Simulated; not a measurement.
# Gd: spin-wave dispersion

Gadolinium (Gd, space group P6₃/mmc, No. 194), a = 3.636 Å and c = 5.783 Å. Magnons computed with PBEsol with a Hubbard term (U − J = 6.0 eV on Gd, a chosen value on which the result depends), from exchange couplings between the atomic moments.

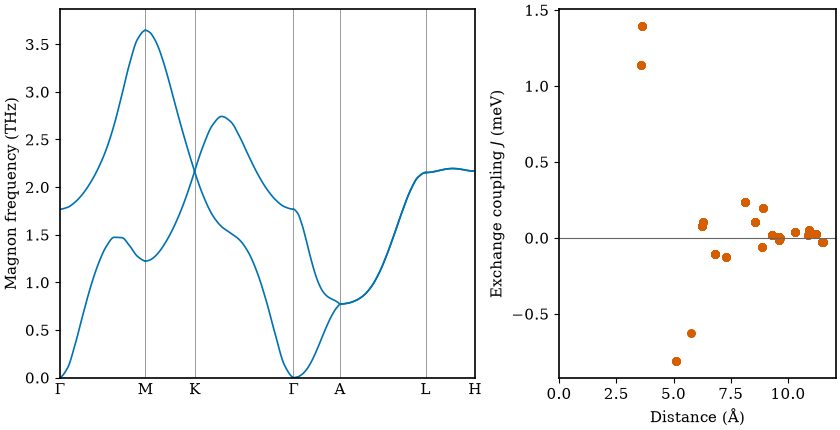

The order computed is ferromagnetic, with moments of 7.45 μB on Gd. It is the lowest of the few orders that were tried for this material, which needn't be the order found in nature. Two branches, one for each magnetic atom of the cell, reach up to 3.65 THz, at M. The right-hand panel shows the strongest couplings. The largest, 1.4 meV between Gd atoms 3.64 Å apart, favours parallel moments. Energies are minus the sum of J e·e′ over all pairs, each counted twice, with unit vectors e. The energy of a magnon is set by couplings divided by the moment that turns. Here that is 7.8 μB an atom, more than the 7.4 μB inside the region counted as the atom: part of the spin density lies outside it. Spin–orbit coupling, which would open a small gap at Γ, and the damping by electron–hole excitations are left out. In a metal that damping can wash out the upper part of the spectrum.

Run time: 30 min on 4 threads of Arm Neoverse V1, shared host (SCF, exchange couplings and bands, from a saved state, PBEsol+U, spin-polarised, Gd, 2 atoms, k-mesh 12×12×8, cutoff 420 eV). The earlier runs whose files it reads are not counted.
